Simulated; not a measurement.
Geometry relaxation, with input and output: Ti4Re4H (part 1 of 2)

- system: Ti4Re4H (9 atoms in the cell)
- method: DFT PBE, scalar-relativistic, plane waves, PAW, no spin polarisation

The structure derives from an entry of the Crystallography Open Database. It belongs to a series of runs on one base structure; here: 1 H put on empty site 1 of 4 host cells, relaxed.

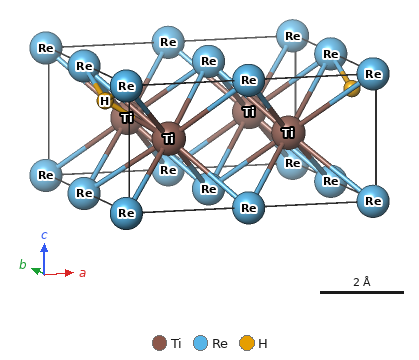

Figure 1. The structure as given in the input (ball-and-stick view of the cell of the calculation, seen slightly off an axis).

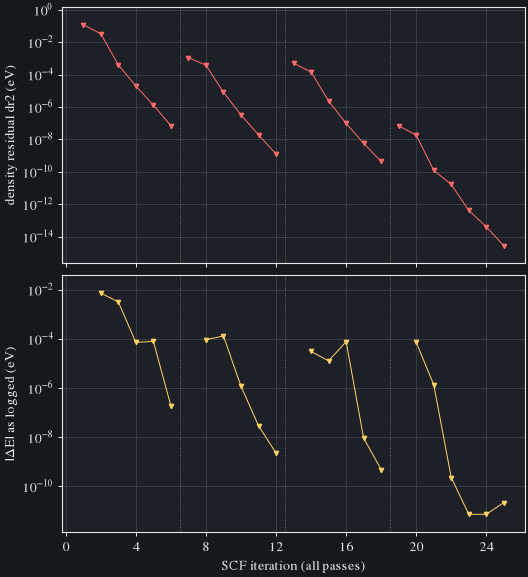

Figure 2. Convergence of the self-consistent field: density residual dr2 and size of the energy change against the SCF iteration. The dotted lines part the SCF passes of the relaxation: geometry steps, rejected trials and re-solves on a re-selected basis. The passes take 6, 6, 6 and 7 iterations.

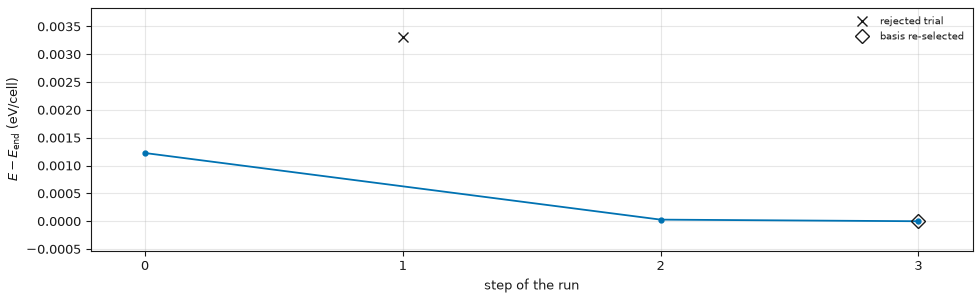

Figure 3. Progress of the relaxation, step by step (the first geometry is step 0 here and step 1 in the log). After 2 geometry steps the energy has fallen by 1.2 meV per cell of the calculation. The largest force component goes from 0.032 to 0.015 eV/Å. Pressure: 0.09 GPa at the start and −0.01 GPa at the end. The line search rejected the trial step at point 1 (counted from 0) and went back. The largest move relative to the cell is that of H9, 0.008 Å. By element the largest moves are H 0.008 Å, Re 0.002 Å, Ti 0.002 Å. The space group stays Pmm2 (No. 25). A last SCF at the same geometry on a re-selected plane-wave basis shifts the energy by next to nothing (0.0 meV per cell of the calculation). (Atoms are counted from 1 in the order of the input.)

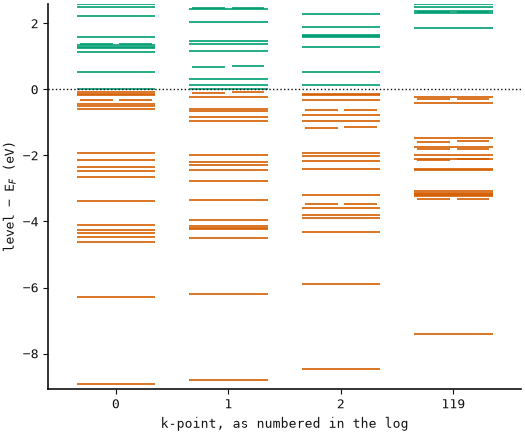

Figure 4. Kohn–Sham levels near the Fermi level (dotted) at the few k-points that the log prints; levels within 0.02 eV of each other stand side by side. The system is metallic on the full mesh.

These pictures come from the run below.

Input:
```yaml
crystal:
  lattice:
    - [6.2766923772, -0.0031098695, 0.0]
    - [-0.0001862229, 6.3342354384, 0.0]
    - [0.0, 0.0, 3.1237414121]
  atoms:
    - { symbol: Ti, position: [0.245543089, 0.2622045914, 0.4835518861] }
    - { symbol: Ti, position: [0.2412124194, 0.7622307261, 0.4977097083] }
    - { symbol: Ti, position: [0.730281239, 0.2619710806, 0.4835518861] }
    - { symbol: Ti, position: [0.7346119086, 0.7619449459, 0.4977097083] }
    - { symbol: Re, position: [0.4878893821, 0.0126544003, -0.0081037781] }
    - { symbol: Re, position: [0.4879349459, 0.5115212717, -0.0081037781] }
    - { symbol: Re, position: [-0.0121075101, -0.0008666191, -0.0006373082] }
    - { symbol: Re, position: [-0.0120681619, 0.5250422911, -0.0006373082] }
    - { symbol: H, position: [-0.012087836, 0.262087836, 0.804958984] }
basis:
  ecutwfc: 420
kpoints:
  mp_grid: { grid: [6, 6, 10] }
hamiltonian:
  xc: pbe
scf:
  occupations: { method: gaussian, width: 0.1 }
output:
  forces: true
  stress: true
  eigenvalues: true
relax:
  adjacent_minimum: "off"
  f_tol: 0.025
  max_steps: 70
  cell: { stress_tol: 0.12 }
```

Launched with:
```bash
dft run input.yaml --threads 2 --pin off --max-ram 5120MiB --backend cpu --events-out ev --progress --plain --runs-dir out
```

Log:
```
Engine: dft, x86_64-unknown-linux-gnu
Pseudopotentials: kind: paw
Pseudopotential: Ti, paw, valence charge 12, recommended cutoff 420 eV (normal), Ti.paw
Pseudopotential: Re, paw, valence charge 15, recommended cutoff 420 eV (normal), Re.paw
Pseudopotential: H, paw, valence charge 1, recommended cutoff 420 eV (normal), H.paw
Functional definition: PBE
  parameter kappa = 0.804
  parameter beta = 0.06672455060314922
  exchange = pbe_x(kappa = kappa, mu = beta*pi^2/3)
  correlation = pbe_c(beta = beta)
Crystal: 9 atoms, lattice volume = 124.194 Å³
Basis set: ecut = 420 eV, 2447 PW (Γ), exchange–correlation on 90×90×48 points (8 copies of the dense FFT grid, shifted against one another)
Bands: 66, of which v1, the nominal top of the filled ones, is band 55 counted from 1 (54 counted from 0)
Symmetry: 2 space group operations
Space group: P2 (ITA 3), of the structure as read, at distance tolerance 5.0e-5 Å
k-points: 120 of 360 (time reversal used)
Non-local potential: Ti, projectors of the file, l = 0: 3, l = 1: 2, l = 2: 3, l = 3: 1
Non-local potential: Re, projectors of the file, l = 0: 3, l = 1: 2, l = 2: 2, l = 3: 1
Non-local potential: H, projectors of the file, l = 0: 2, l = 1: 1
PAW form: soft (Blöchl's): semilocal exchange-correlation on the pseudo side does not see the compensation charge
PAW one-centre angular grid: Ti, 590 points (default); XC on 64 Gauss nodes
PAW one-centre angular grid: Re, 590 points (default); XC on 64 Gauss nodes
PAW one-centre angular grid: H, 110 points (default); XC on 64 Gauss nodes
Initial density: superposition of atomic densities (neutral atoms: chi_scale 0, normalization atom), corrected by the library's trained network
Initial wavefunctions: pseudopotential atomic-orbital guess
Functional: x = pbe(κ = 0.804, μ = 0.2195149727645171), c = pbe(β = 0.06672455060314922)
SCF iter   1: F=—  HF=-53490.060405 eV  |F-HF|=—  |Δ(HF+E_count)|=         —  Δρ=6.23e-3  dr2=1.21e-1  ethr=1.77e-3  ⟨swp⟩=4.2  Hψ=25156  notcnv=0  defer=14
preconditioner: auto → Kerker (q_TF=auto, 2.670 Å⁻¹)  [metal: Δε(μ)=0.003 eV  Ē_g=4.445 eV  σ=0.100 eV  W_gap=0.02  n_scr=38 (ndim 8)  ℏωp=22.4 eV  f_vac=0.000  D(μ)=5.14/eV (n_scr^D=38)]
SCF iter   2: F=—  HF=-53490.053125 eV  |F-HF|=—  |Δ(HF+E_count)|=   7.28e-3  Δρ=3.28e-3  dr2=3.26e-2  ethr=1.11e-4  ⟨swp⟩=1.0  Hψ=9121  notcnv=0  defer=20
SCF iter   3: F=—  HF=-53490.049939 eV  |F-HF|=—  |Δ(HF+E_count)|=   3.19e-3  Δρ=4.89e-4  dr2=3.99e-4  ethr=2.99e-5  ⟨swp⟩=2.0  Hψ=8524  notcnv=0  defer=20
SCF iter   4: F=—  HF=-53490.049867 eV  |F-HF|=—  |Δ(HF+E_count)|=   7.18e-5  Δρ=1.02e-4  dr2=1.96e-5  ethr=3.66e-7  ⟨swp⟩=2.0  Hψ=10373  notcnv=0  defer=20
SCF iter   5: F=—  HF=-53490.049788 eV  |F-HF|=—  |Δ(HF+E_count)|=   7.92e-5  Δρ=2.93e-5  dr2=1.30e-6  ethr=1.79e-8  ⟨swp⟩=2.0  Hψ=9591  notcnv=0  defer=21
SCF iter   6: F=-53490.049788 eV  HF=-53490.049788 eV  |F-HF|=3.85e-8  |Δ(HF+E_count)|=   1.89e-7  Δρ=6.85e-6  dr2=6.97e-8  ethr=9.17e-11  ⟨swp⟩=10.0  Hψ=31290  notcnv=0
SCF 1 converged in 6 iterations: F = -53490.049788 eV  dr2 = 6.97e-8
  greatest PAW one-centre occupation: 1.000 electrons in one spin orbital (limit 2), on the Re atom at site 5 (counted from 0), in its partial waves of l = 0
relax step   1: F+E_penalty+E_count = -53490.04978771 eV  Δ(F+E_penalty+E_count) = +0.000e0 eV  max|allowed force component| = 3.217e-2 eV/Å  Δτ_max = 0.0000 Å  P = +0.089 GPa  Ω = 124.194 Å³  (6 SCF iters, dr2 threshold 1.00e-7 eV, accepted)
Crystal: 9 atoms, lattice volume = 124.381 Å³
Basis set: ecut = 420 eV, 2455 PW (Γ), exchange–correlation on 90×90×48 points (8 copies of the dense FFT grid, shifted against one another)
Initial density: handed on by an earlier stage of this run
Initial wavefunctions: those handed on with the density
iter 1 solved again at ethr=9.92e-7 eV; its pass at ethr=3.10e-3 eV (dr2=1.08e-3 eV) is discarded
SCF iter   1: F=—  HF=-53490.047928 eV  |F-HF|=—  |Δ(HF+E_count)|=         —  Δρ=1.23e-3  dr2=1.10e-3  ethr=9.92e-7  ⟨swp⟩=2.3  Hψ=41322  notcnv=0
preconditioner: auto → Kerker (q_TF=auto, 2.669 Å⁻¹)  [metal: Δε(μ)=0.005 eV  Ē_g=4.448 eV  σ=0.100 eV  W_gap=0.03  n_scr=38 (ndim 8)  ℏωp=22.3 eV  f_vac=0.000  D(μ)=5.47/eV (n_scr^D=42)]
SCF iter   2: F=—  HF=-53490.047835 eV  |F-HF|=—  |Δ(HF+E_count)|=   9.25e-5  Δρ=7.02e-4  dr2=3.76e-4  ethr=9.92e-7  ⟨swp⟩=1.0  Hψ=7920  notcnv=0
SCF iter   3: F=—  HF=-53490.047704 eV  |F-HF|=—  |Δ(HF+E_count)|=   1.31e-4  Δρ=7.54e-5  dr2=8.03e-6  ethr=3.45e-7  ⟨swp⟩=2.0  Hψ=10399  notcnv=0
iter 4 did not close the SCF: its close was put off for the readings that it lacked (scf_convergence_deferred on its scf_iter line)
SCF iter   4: F=-53490.047703 eV  HF=-53490.047703 eV  |F-HF|=1.42e-7  |Δ(HF+E_count)|=   1.19e-6  Δρ=1.87e-5  dr2=3.21e-7  ethr=7.37e-9  ⟨swp⟩=2.0  Hψ=10607  notcnv=0
iter 5 did not close the SCF: its close was put off for the readings that it lacked (scf_convergence_deferred on its scf_iter line)
SCF iter   5: F=-53490.047703 eV  HF=-53490.047703 eV  |F-HF|=9.47e-9  |Δ(HF+E_count)|=   2.92e-8  Δρ=4.14e-6  dr2=1.90e-8  ethr=2.94e-10  ⟨swp⟩=2.1  Hψ=11421  notcnv=0
SCF iter   6: F=-53490.047703 eV  HF=-53490.047703 eV  |F-HF|=5.82e-10  |Δ(HF+E_count)|=   2.26e-9  Δρ=9.61e-7  dr2=1.26e-9  ethr=1.74e-11  ⟨swp⟩=3.0  Hψ=23207  notcnv=0
SCF 2 converged in 6 iterations: F = -53490.047703 eV  dr2 = 1.26e-9
relax step   2: F+E_penalty+E_count = -53490.04770292 eV  Δ(F+E_penalty+E_count) = +2.085e-3 eV  max|allowed force component| = 4.374e-2 eV/Å  Δτ_max = 0.0070 Å  P = -0.210 GPa  Ω = 124.381 Å³  energy of the carried Pulay correction = -1.241e-4 eV  (6 SCF iters, dr2 threshold 9.00e-7 eV, rejected (line search))
Crystal: 9 atoms, lattice volume = 124.246 Å³
iter 1 solved again at ethr=4.94e-7 eV; its pass at ethr=3.10e-3 eV (dr2=5.38e-4 eV) is discarded
SCF iter   1: F=—  HF=-53490.051105 eV  |F-HF|=—  |Δ(HF+E_count)|=         —  Δρ=7.34e-4  dr2=4.96e-4  ethr=4.94e-7  ⟨swp⟩=2.2  Hψ=41207  notcnv=0
preconditioner: auto → Kerker (q_TF=auto, 2.669 Å⁻¹)  [metal: Δε(μ)=0.004 eV  Ē_g=4.452 eV  σ=0.100 eV  W_gap=0.02  n_scr=38 (ndim 8)  ℏωp=22.3 eV  f_vac=0.000  D(μ)=5.21/eV (n_scr^D=38)]
SCF iter   2: F=—  HF=-53490.051074 eV  |F-HF|=—  |Δ(HF+E_count)|=   3.06e-5  Δρ=4.10e-4  dr2=1.46e-4  ethr=4.55e-7  ⟨swp⟩=1.0  Hψ=7923  notcnv=0
SCF iter   3: F=—  HF=-53490.051061 eV  |F-HF|=—  |Δ(HF+E_count)|=   1.27e-5  Δρ=4.77e-5  dr2=2.34e-6  ethr=1.34e-7  ⟨swp⟩=2.0  Hψ=9046  notcnv=0
SCF iter   4: F=—  HF=-53490.050985 eV  |F-HF|=—  |Δ(HF+E_count)|=   7.67e-5  Δρ=1.06e-5  dr2=9.72e-8  ethr=2.15e-9  ⟨swp⟩=2.0  Hψ=10480  notcnv=0
SCF iter   5: F=—  HF=-53490.050985 eV  |F-HF|=—  |Δ(HF+E_count)|=   9.16e-9  Δρ=2.34e-6  dr2=5.62e-9  ethr=8.92e-11  ⟨swp⟩=2.0  Hψ=11765  notcnv=0
SCF iter   6: F=-53490.050985 eV  HF=-53490.050985 eV  |F-HF|=1.89e-10  |Δ(HF+E_count)|=  4.80e-10  Δρ=5.55e-7  dr2=4.31e-10  ethr=1.00e-12  ⟨swp⟩=6.2  Hψ=27344  notcnv=0
SCF 3 converged in 6 iterations: F = -53490.050985 eV  dr2 = 4.31e-10
relax step   3: F+E_penalty+E_count = -53490.05098464 eV  Δ(F+E_penalty+E_count) = -1.197e-3 eV  max|allowed force component| = 1.524e-2 eV/Å  Δτ_max = 0.0076 Å  P = -0.005 GPa  Ω = 124.246 Å³  energy of the carried Pulay correction = -3.438e-5 eV  (6 SCF iters, accepted)
Initial wavefunctions: pseudopotential atomic-orbital guess (no wavefunctions were taken with the density)
iter 1 solved again at ethr=4.32e-8 eV; its pass at ethr=3.10e-3 eV (dr2=4.71e-5 eV) is discarded
```

Run time: the PBE cell relaxation behind this (9 atoms in its input) needed 2.3 min of wall time on 2 threads of Intel Xeon 6975P-C (Granite Rapids), with a peak memory of 0.93 GiB. The machine was shared with other jobs. The program was a development build.
